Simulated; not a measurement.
**Geometry relaxation of Li2Pd (part 1 of 2)**

- system: Li2Pd (P6/mmm, 3 atoms in the cell)
- method: DFT, PBEsol, plane waves, PAW, spin-polarised

The structure derives from an entry of the Crystallography Open Database. Some settings of this run were made unusual or wrong on purpose. Figures and captions count atoms from 1; the log counts them from 0 in places.

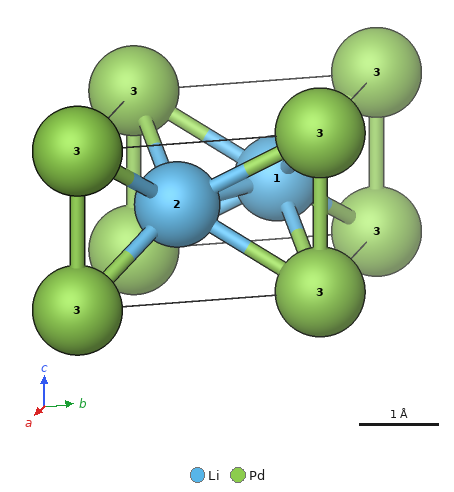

*The starting structure (ball-and-stick view of the cell of the calculation, seen slightly off an axis; atoms are numbered from 1 in the order of the input). An atom can appear more than once, as a periodic image.*

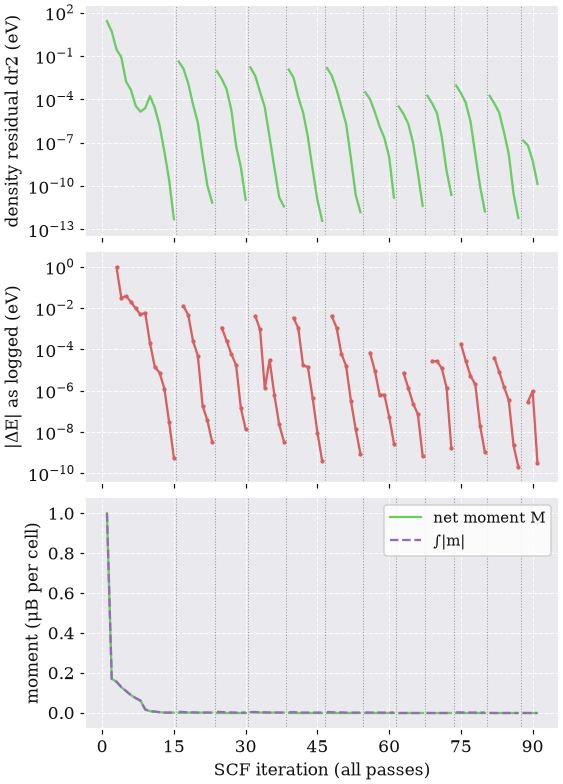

*Convergence of the self-consistent field: density residual dr2, size of the energy change and magnetic moment against the SCF iteration. The dotted lines part the SCF passes of the relaxation: geometry steps, rejected trials and re-solves on a re-selected basis.*

The 12 passes take 4 to 15 iterations each, 91 in all. The net moment goes from 1.0 to 0.0 μB per cell, and ∫|m| falls to zero.

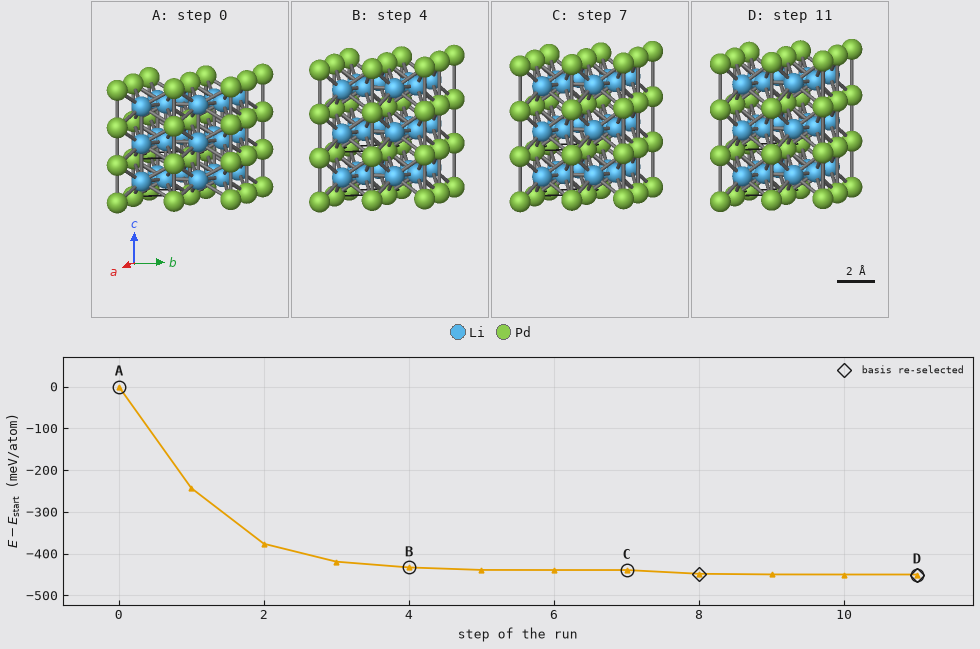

*Frames of the relaxation (ball-and-stick view of the cell of the calculation, repeated 2 × 2 × 3, seen slightly off an axis) above the curves, on which the letters mark them (the first geometry is step 0 here and step 1 in the log).*

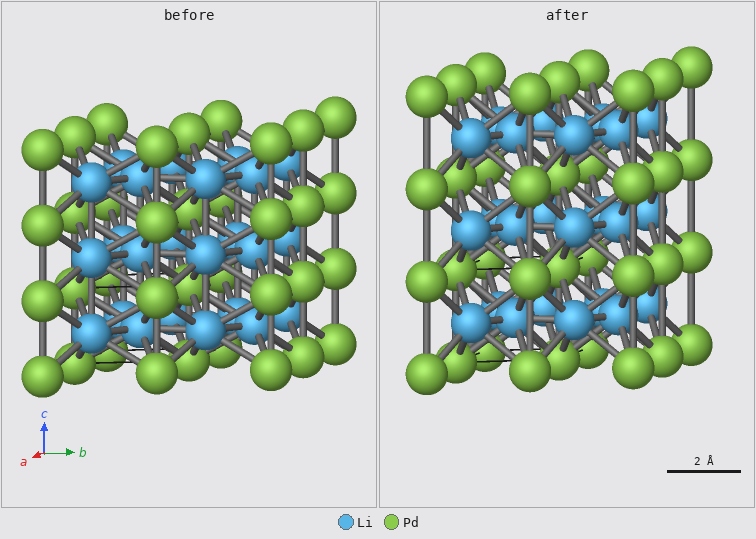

*Before (left) and after (right) the relaxation, at one scale (ball-and-stick view of the cell of the calculation, repeated 2 × 2 × 3, seen slightly off an axis).*

No atom moves by more than 0.005 Å relative to the cell. The drawn cell changes at constant volume: a = b 3.235 → 2.924 Å (−9.6 %), c 2.087 → 2.555 Å (+22.4 %). Among the contacts that change: Li1–Li1 2.087 → 2.555 Å, Pd3–Pd3 2.087 → 2.555 Å, Li1–Li2 1.868 → 1.688 Å, Li1–Pd3 2.140 → 2.117 Å. The space group stays P6/mmm (No. 191). After 9 geometry steps the energy has fallen by 450 meV per atom. All forces vanish by symmetry, so only the cell relaxes. The pressure goes from 231.22 to 182.93 GPa. 1 further SCF at an unchanged geometry re-selected the plane-wave basis for the new cell. The energy change given includes the shifts at the re-selections in mid-walk, which come without any move. A last SCF at the same geometry on a re-selected plane-wave basis shifts the energy by next to nothing (0.0 meV per atom). (Atoms are counted from 1 in the order of the input.)

These pictures come from the run below.

The input
```yaml
crystal:
  lattice:
    - [3.2353584236, 0.0, 0.0]
    - [-1.6176792118, 2.8019025852, 0.0]
    - [0.0, 0.0, 2.0874268938]
  atoms:
    - { symbol: Li, position: [0.3333333333, 0.6666666667, 0.5] }
    - { symbol: Li, position: [0.6666666667, 0.3333333333, 0.5] }
    - { symbol: Pd, position: [0.0, 0.0, 0.0] }
kpoints:
  mp_grid: { grid: [10, 10, 13] }
scf:
  occupations: { method: fermi_dirac, width: 0.05 }
  max_iter: 100
hamiltonian:
  xc: pbesol
  pseudopotentials: { kind: paw }
output:
  forces: true
  stress: true
relax:
  f_tol: 0.01
  max_steps: 30
  cell: { stress_tol: 0.66, fix: [volume] }
magnetization:
  spin_polarized: true
  initial_magnetization: 1
```

Command:
```bash
dft run input.yaml --threads 1 --pin off --max-ram 3072MiB --backend cpu --events-out ev --progress --plain --runs-dir out
```

Log
```
The last accepted step is kept in [file] (removed where the run ends without a failure and the disk answers)
Engine: dft, x86_64-unknown-linux-gnu
Pseudopotentials: kind: paw
Pseudopotential: Li, paw, valence charge 3, recommended cutoff 420 eV (normal), Li.paw
Pseudopotential: Pd, paw, valence charge 18, recommended cutoff 420 eV (normal), Pd.paw
Functional definition: PBEsol
  exchange = pbesol_x
  correlation = pbesol_c
Crystal: 3 atoms, lattice volume = 18.923 Å³
Basis set: ecut = 420 eV, 379 PW (Γ), exchange–correlation on 48×48×30 points (8 copies of the dense FFT grid, shifted against one another)
Bands: 17, of which v1, the nominal top of the filled ones, is band 12 counted from 1 (11 counted from 0)
Symmetry: 24 space group operations
Space group: P6/mmm (ITA 191), of the structure as read, at distance tolerance 2.7e-5 Å
Magnetic group: BNS 191.233 (UNI 1463), of the structure as read, at distance tolerance 2.7e-5 Å
k-points: 98 of 1300
Non-local potential: Li, projectors of the file, l = 0: 3, l = 1: 2, l = 2: 1
Non-local potential: Pd, projectors of the file, l = 0: 2, l = 1: 2, l = 2: 2, l = 3: 1
PAW form: soft (Blöchl's): semilocal exchange-correlation on the pseudo side does not see the compensation charge
PAW frozen core: Pd, regenerated for the run's functional, and the local potential with it (the file was generated under x = pbe(κ = 0.804, μ = 0.2195149727645171), c = pbe(β = 0.06672455060314922))
PAW one-centre angular grid: Li, 110 points (default); XC on 64 Gauss nodes
PAW one-centre angular grid: Pd, 590 points (default); XC on 64 Gauss nodes
Initial density: superposition of atomic densities (chi_scale 0.1, normalization cell, long waves kept (reshape's long-wave potential 0.00 eV rms))
Starting moments: Σ|m| = 1 μB on 3 of 3 sites
Initial wavefunctions: pseudopotential atomic-orbital guess
Functional: x = pbesol(κ = 0.804, μ = 0.12345679012345678), c = pbesol(β = 0.046)
SCF iter   1: F=—  HF=-7310.773814 eV  |F-HF|=—  |Δ(HF+E_count)|=         —  Δρ=1.83e-1 (↑1.51e-1 ↓1.83e-1)  dr2=2.52e1  dr2_m=4.34e-1  M=1.000 μB ∫|m|=1.000 μB  β_m=1.00  ethr=3.10e-3  ⟨swp⟩=5.3  Hψ=14991  notcnv=0
preconditioner: auto → none  [metal: Δε(μ)=0.011 eV  Ē_g=13.427 eV  σ=0.050 eV  W_gap=0.05  n_scr=6 (ndim 8)  ℏωp=29.6 eV  f_vac=0.000  D(μ)=1.02/eV (n_scr^D=8)  sad-step TF]
SCF iter   2: F=—  HF=-7306.546493 eV  |F-HF|=—  |Δ(HF+E_count)|=         —  Δρ=9.42e-2 (↑9.42e-2 ↓5.47e-2)  dr2=4.89e0  dr2_m=1.95e-1  M=0.169 μB ∫|m|=0.169 μB  β_m=0.30  ethr=3.10e-3  ⟨swp⟩=2.7  Hψ=8074  notcnv=0  defer=115
Mixer restart at iter 2: flushing history
SCF iter   3: F=—  HF=-7305.600659 eV  |F-HF|=—  |Δ(HF+E_count)|=   9.46e-1  Δρ=4.91e-2 (↑3.08e-2 ↓4.91e-2)  dr2=2.79e-1  dr2_m=1.11e-1  M=0.155 μB ∫|m|=0.155 μB  β_m=0.30  ethr=3.10e-3  ⟨swp⟩=2.8  Hψ=7010  notcnv=0  defer=117
SCF iter   4: F=—  HF=-7305.631382 eV  |F-HF|=—  |Δ(HF+E_count)|=   3.07e-2  Δρ=2.93e-2 (↑2.26e-2 ↓2.93e-2)  dr2=8.20e-2  dr2_m=5.96e-2  M=0.128 μB ∫|m|=0.128 μB  β_m=0.30  ethr=1.16e-3  ⟨swp⟩=2.6  Hψ=6686  notcnv=0  defer=109
SCF iter   5: F=—  HF=-7305.668976 eV  |F-HF|=—  |Δ(HF+E_count)|=   3.76e-2  Δρ=1.39e-2 (↑1.39e-2 ↓1.37e-2)  dr2=1.67e-3  dr2_m=3.21e-2  M=0.108 μB ∫|m|=0.108 μB  β_m=0.30  ethr=3.42e-4  ⟨swp⟩=2.0  Hψ=6254  notcnv=0  defer=109
SCF iter   6: F=—  HF=-7305.689112 eV  |F-HF|=—  |Δ(HF+E_count)|=   2.01e-2  Δρ=1.06e-2 (↑9.70e-3 ↓1.06e-2)  dr2=4.54e-4  dr2_m=1.78e-2  M=0.088 μB ∫|m|=0.088 μB  β_m=0.30  ethr=6.95e-6  ⟨swp⟩=2.5  Hψ=5420  notcnv=0  defer=109
SCF iter   7: F=—  HF=-7305.698683 eV  |F-HF|=—  |Δ(HF+E_count)|=   9.57e-3  Δρ=7.62e-3 (↑7.52e-3 ↓7.62e-3)  dr2=3.57e-5  dr2_m=9.93e-3  M=0.073 μB ∫|m|=0.073 μB  β_m=0.30  ethr=1.89e-6  ⟨swp⟩=2.5  Hψ=5171  notcnv=0  defer=109
Mixer restart at iter 7: flushing history
spin-set hold released at iteration 7 (site moments contracting): the magnetisation degrees of freedom join the quasi-Newton model from the next iteration; the mixer history was flushed
SCF iter   8: F=—  HF=-7305.703593 eV  |F-HF|=—  |Δ(HF+E_count)|=   4.91e-3  Δρ=5.69e-3 (↑5.66e-3 ↓5.69e-3)  dr2=1.38e-5  dr2_m=5.59e-3  M=0.060 μB ∫|m|=0.060 μB  β_m=0.65  ethr=1.49e-7  ⟨swp⟩=2.0  Hψ=5030  notcnv=0  defer=108
SCF iter   9: F=—  HF=-7305.709461 eV  |F-HF|=—  |Δ(HF+E_count)|=   5.87e-3  Δρ=6.52e-4 (↑6.03e-4 ↓6.52e-4)  dr2=2.44e-5  dr2_m=6.34e-5  M=0.015 μB ∫|m|=0.016 μB  β_m=0.82  ethr=5.75e-8  ⟨swp⟩=2.0  Hψ=5631  notcnv=0  defer=108
SCF iter  10: F=—  HF=-7305.709659 eV  |F-HF|=—  |Δ(HF+E_count)|=   1.98e-4  Δρ=5.20e-4 (↑5.01e-4 ↓5.20e-4)  dr2=1.67e-4  dr2_m=1.23e-5  M=0.007 μB ∫|m|=0.007 μB  β_m=0.82  ethr=5.75e-8  ⟨swp⟩=2.2  Hψ=5715  notcnv=0  defer=108
SCF iter  11: F=—  HF=-7305.709645 eV  |F-HF|=—  |Δ(HF+E_count)|=   1.42e-5  Δρ=2.54e-4 (↑2.54e-4 ↓2.26e-4)  dr2=2.57e-5  dr2_m=4.96e-6  M=0.005 μB ∫|m|=0.005 μB  β_m=0.79  ethr=5.75e-8  ⟨swp⟩=2.0  Hψ=5727  notcnv=0  defer=108
SCF iter  12: F=—  HF=-7305.709652 eV  |F-HF|=—  |Δ(HF+E_count)|=   7.39e-6  Δρ=7.48e-5 (↑7.48e-5 ↓6.13e-5)  dr2=1.52e-6  dr2_m=5.13e-7  M=0.002 μB ∫|m|=0.002 μB  β_m=0.90  ethr=5.75e-8  ⟨swp⟩=2.0  Hψ=4939  notcnv=0  defer=108
SCF iter  13: F=—  HF=-7305.709653 eV  |F-HF|=—  |Δ(HF+E_count)|=   1.27e-6  Δρ=1.10e-5 (↑1.10e-5 ↓8.25e-6)  dr2=2.53e-8  dr2_m=1.06e-8  M=0.000 μB ∫|m|=0.000 μB  β_m=0.89  ethr=4.17e-10  ⟨swp⟩=2.4  Hψ=11490  notcnv=0
SCF iter  14: F=—  HF=-7305.709653 eV  |F-HF|=—  |Δ(HF+E_count)|=   2.98e-8  Δρ=1.40e-6 (↑1.40e-6 ↓9.80e-7)  dr2=2.51e-10  dr2_m=1.89e-10  M=0.000 μB ∫|m|=0.000 μB  β_m=0.86  ethr=1.06e-10  ⟨swp⟩=3.4  Hψ=8895  notcnv=0
SCF iter  15: F=-7305.709653 eV  HF=-7305.709653 eV  |F-HF|=2.36e-11  |Δ(HF+E_count)|=  5.55e-10  Δρ=2.67e-7 (↑2.28e-7 ↓2.67e-7)  dr2=5.01e-13  dr2_m=1.05e-11  M=0.000 μB ∫|m|=0.000 μB  ethr=1.05e-12  ⟨swp⟩=2.3  Hψ=6547  notcnv=0
WARN: the starting moments were not kept: the SCF closed with an absolute magnetisation of 4.0e-6 μB, where they sum to 1 μB in size (3 sites). That is at most 0.1 of that sum. Measured as dr2_m measures the in/out step, that magnetisation stands 2.8e-12 eV from none, at or under the dr2_threshold of 1.0e-7 eV: it is no larger than a step whose dr2_m would equal this threshold. The system may hold no moment; this SCF shows only that its start led to no more than that. To try another start: raise the starting moments (crystal.atoms[].spin, magnetization.per_species, magnetization.initial_magnetization, or on a non-collinear deck that types none of these the spinor_matrix: blocks that start its atoms; where the total moment is fixed, keep their sum and leave initial_magnetization as it is; typed ones take the place of any that the run laid by itself, positive ones on a crystal's lanthanoids without a Hubbard term where scf.initial_density.shell_occupations: [] is typed) or, if the notice of its spin-set hold's release reads "site moments contracting" or "site moments show no strong build", lengthen the hold (scf.mixing.spin_hold: { on: { confirm: 4 } }). Each may lead to a state that holds a moment. A second SCF, from the converged charge density, with the starting moments and any scf.initial_density.shell_occupations laid on it anew, would have followed, and was not run: the deck does not ask for one (magnetization.retry_lost_moments is false, the default). To let it run, set magnetization.retry_lost_moments: true and run the deck again, where that key's refused combinations let it; where memory then withholds it, that run's warning says so.
SCF 1 converged in 15 iterations: F = -7305.709653 eV  dr2 = 5.01e-13
  greatest PAW one-centre occupation: 1.002 electrons in one spin orbital (limit 2), on the Li atom at site 1 (counted from 0), in its partial waves of l = 0
relax step   1: F+E_penalty+E_count = -7305.70965320 eV  Δ(F+E_penalty+E_count) = +0.000e0 eV  max|allowed force component| = 4.163e-17 eV/Å  Δτ_max = 0.0000 Å  P = +231.216 GPa  Ω = 18.923 Å³  fix = [volume]  reactions: volume +231.216 GPa  (15 SCF iters, dr2 threshold 1.00e-7 eV, accepted)
Basis set: ecut = 420 eV, 367 PW (Γ), exchange–correlation on 48×48×30 points (8 copies of the dense FFT grid, shifted against one another)
Initial density: handed on by an earlier stage of this run
Starting moments: Σ|m| = 1 μB on 3 of 3 sites; this step starts from the density that it was given
Initial wavefunctions: those handed on with the density
iter 1 solved again at ethr=1.72e-4 eV; its pass at ethr=3.10e-3 eV (dr2=4.13e-2 eV) is discarded
SCF iter   1: F=—  HF=-7306.456244 eV  |F-HF|=—  |Δ(HF+E_count)|=         —  Δρ=7.90e-3 (↑7.90e-3 ↓7.07e-3)  dr2=4.06e-2  dr2_m=7.93e-4  M=-0.001 μB ∫|m|=0.004 μB  β_m=0.30  ethr=1.72e-4  ⟨swp⟩=1.0  Hψ=20215  notcnv=0
preconditioner: auto → none  [metal: Δε(μ)=0.052 eV  Ē_g=14.735 eV  σ=0.050 eV  W_gap=0.25  n_scr=6 (ndim 8)  ℏωp=29.6 eV  f_vac=0.000  D(μ)=0.52/eV (n_scr^D=0)]
SCF iter   2: F=—  HF=-7306.443864 eV  |F-HF|=—  |Δ(HF+E_count)|=   1.24e-2  Δρ=4.93e-3 (↑4.93e-3 ↓4.41e-3)  dr2=1.30e-2  dr2_m=4.10e-4  M=-0.001 μB ∫|m|=0.003 μB  β_m=0.49  ethr=1.69e-4  ⟨swp⟩=2.0  Hψ=4244  notcnv=0  defer=1
SCF iter   3: F=—  HF=-7306.439263 eV  |F-HF|=—  |Δ(HF+E_count)|=   4.60e-3  Δρ=1.48e-3 (↑1.44e-3 ↓1.48e-3)  dr2=1.21e-3  dr2_m=3.95e-5  M=-0.000 μB ∫|m|=0.001 μB  β_m=0.42  ethr=5.41e-5  ⟨swp⟩=2.0  Hψ=6291  notcnv=0  defer=1
SCF iter   4: F=—  HF=-7306.439014 eV  |F-HF|=—  |Δ(HF+E_count)|=   2.49e-4  Δρ=5.85e-4 (↑4.98e-4 ↓5.85e-4)  dr2=4.23e-5  dr2_m=1.77e-5  M=-0.000 μB ∫|m|=0.001 μB  β_m=0.64  ethr=5.04e-6  ⟨swp⟩=2.1  Hψ=5142  notcnv=0  defer=2
SCF iter   5: F=—  HF=-7306.439064 eV  |F-HF|=—  |Δ(HF+E_count)|=   4.93e-5  Δρ=9.18e-5 (↑9.18e-5 ↓6.59e-5)  dr2=2.44e-6  dr2_m=4.16e-7  M=-0.000 μB ∫|m|=0.000 μB  β_m=0.67  ethr=1.76e-7  ⟨swp⟩=2.3  Hψ=5449  notcnv=0  defer=2
iter 6 did not close the SCF: its close was put off for a magnetic moment that had not settled (scf_convergence_deferred on its scf_iter line)
SCF iter   6: F=-7306.439064 eV  HF=-7306.439064 eV  |F-HF|=2.89e-8  |Δ(HF+E_count)|=   1.84e-7  Δρ=1.39e-5 (↑1.39e-5 ↓7.90e-6)  dr2=1.25e-8  dr2_m=1.56e-8  M=-0.000 μB ∫|m|=0.000 μB  β_m=0.77  ethr=1.25e-9  ⟨swp⟩=4.0  Hψ=10405  notcnv=0
iter 7 did not close the SCF: its close was put off for a magnetic moment that had not settled (scf_convergence_deferred on its scf_iter line)
SCF iter   7: F=-7306.439064 eV  HF=-7306.439064 eV  |F-HF|=2.18e-9  |Δ(HF+E_count)|=   3.65e-8  Δρ=2.43e-6 (↑2.43e-6 ↓2.41e-6)  dr2=1.06e-10  dr2_m=9.71e-10  M=-0.000 μB ∫|m|=0.000 μB  β_m=0.88  ethr=5.19e-11  ⟨swp⟩=1.1  Hψ=9266  notcnv=0
SCF iter   8: F=-7306.439064 eV  HF=-7306.439064 eV  |F-HF|=4.82e-11  |Δ(HF+E_count)|=   3.23e-9  Δρ=4.26e-7 (↑4.26e-7 ↓4.00e-7)  dr2=7.06e-12  dr2_m=2.60e-11  M=-0.000 μB ∫|m|=0.000 μB  ethr=1.00e-12  ⟨swp⟩=1.0  Hψ=9311  notcnv=0
the starting moments were not kept: the SCF closed with an absolute magnetisation of 6.2e-6 μB, where they sum to 1 μB in size (3 sites). That is at most 0.1 of that sum. Measured as dr2_m measures the in/out step, that magnetisation stands 7.9e-12 eV from none, at or under the dr2_threshold of 3.0e-7 eV: it is no larger than a step whose dr2_m would equal this threshold.
SCF 2 converged in 8 iterations: F = -7306.439064 eV  dr2 = 7.06e-12
[... from here on the iterations of each SCF are left out, up to the last one ...]
relax step   2: F+E_penalty+E_count = -7306.43906390 eV  Δ(F+E_penalty+E_count) = -7.294e-1 eV  max|allowed force component| = 2.082e-17 eV/Å  Δτ_max = 0.0000 Å  P = +214.861 GPa  Ω = 18.923 Å³  energy of the carried Pulay correction = -2.111e-4 eV  fix = [volume]  reactions: volume +214.861 GPa  (8 SCF iters, dr2 threshold 3.00e-7 eV, accepted)
preconditioner: auto → none  [insulator: Δε(μ)=0.234 eV  Ē_g=14.591 eV  σ=0.050 eV  W_gap=0.57  n_scr=8 (ndim 8)  ℏωp=29.6 eV  f_vac=0.000  D(μ)=0.38/eV (n_scr^D=0)  ε∞_Penn≈5.1]
the starting moments were not kept: the SCF closed with an absolute magnetisation of 5.8e-6 μB, where they sum to 1 μB in size (3 sites). That is at most 0.1 of that sum. Measured as dr2_m measures the in/out step, that magnetisation stands 6.6e-12 eV from none, at or under the dr2_threshold of 3.0e-7 eV: it is no larger than a step whose dr2_m would equal this threshold.
SCF 3 converged in 7 iterations: F = -7306.838667 eV  dr2 = 1.11e-11
```

Cost: the run behind this (3 atoms in its input) took 25 s (wall time) on one thread of Intel Xeon 6975P-C (Granite Rapids), with a peak memory of 0.35 GiB. The host was shared, so the time is rough. The program was a development build.
